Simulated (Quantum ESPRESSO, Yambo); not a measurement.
NaCl (Fm-3m), treated twice.

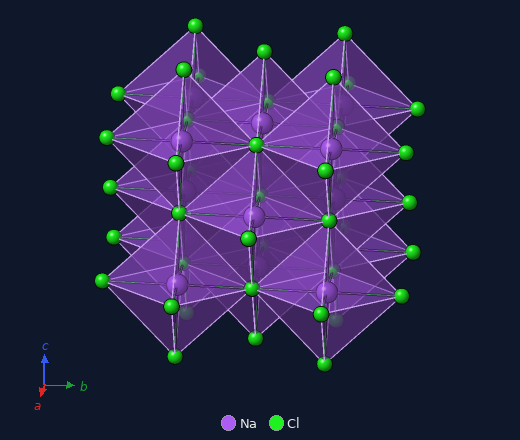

The structure (sodium purple, chlorine green). Some periodic images of atoms are drawn too.

The database entry behind the starting cell differs from later determinations by our own check (an axis about 0.4 % short against later determinations), so it need not match the best structure at ambient conditions.

Symmetry: Fm-3m, No. 225, cubic system. Conventional cell: a = 5.620 Å, b = 5.620 Å, c = 5.620 Å, α = 90.00°, β = 90.00°, γ = 90.00°. Nearest to Na lie 6 Cl at 2.81 Å. Nearest to Cl lie 6 Na at 2.81 Å. Farther neighbours and most contacts between anions are not listed.

```cif
data_structure
_symmetry_space_group_name_H-M 'P 1'
_symmetry_Int_Tables_number 1
_cell_length_a 3.9739
_cell_length_b 3.9739
_cell_length_c 3.9739
_cell_angle_alpha 60.000
_cell_angle_beta 60.000
_cell_angle_gamma 60.000
_cell_volume 44.38
loop_
_atom_site_label
_atom_site_type_symbol
_atom_site_fract_x
_atom_site_fract_y
_atom_site_fract_z
_atom_site_occupancy
Na1 Na 0.00000 0.00000 0.00000 1
Cl2 Cl 0.50000 0.50000 0.50000 1
```

The cell and positions come from the Crystallography Open Database and are kept as given unless a step says otherwise.

The first (Yambo, G0W0 on PBE, norm-conserving files, 4×4×4 mesh, 221 bands, screening to 231.3 eV, Godby-Needs plasmon pole) moved the gap on the mesh from 5.15 eV to 8.15 eV.

Q: What gap does the second give (Yambo, one-shot Hartree-Fock on PBE, norm-conserving files, 4×4×4 mesh, 221 bands, static)?

13.52 eV, that is +5.38 eV from the first. Without screening, exchange opens the gap far too much.

The 4×4×4 mesh is coarse for this cell, which bears on the long-range parts of exchange and screening.

Wall times in the study that this comes from, which may hold more runs than are used here (NaCl, 2 atoms, cutoff 76 Ry), all on 4 MPI ranks of Arm Neoverse V2, shared host:

| program | run | level | k-mesh | bands | screening cutoff | frequencies | wall time |
| --- | --- | --- | --- | --- | --- | --- | --- |
| Quantum ESPRESSO's pw.x | SCF | PBE | 6×6×6 | – | – | – | 3.4 s |
| Quantum ESPRESSO's pw.x | states at fixed density | PBE | 4×4×4 | 531 | – | – | 62 s |

Each time is that of one step. Some steps read the files of earlier runs, which need not all be listed here.

[Paths, hosts, dates, memory and timing lines, banners, echoed tables and standing remarks are left out of the program output.]

[Logs are printed without paths, hosts, clocks, repeated set-up lines and the standing remarks that a program may print on its own settings, such as how far it seeks lower states.]

[Runs of the session that timed out or met a known fault of the program may be left out.]

[Hosts, paths, dates, database ids (printed as entryN), source tags and the programs' standing remarks are cut or masked in the printed files.]

[This study's Quantum ESPRESSO runs used version 7.5.]
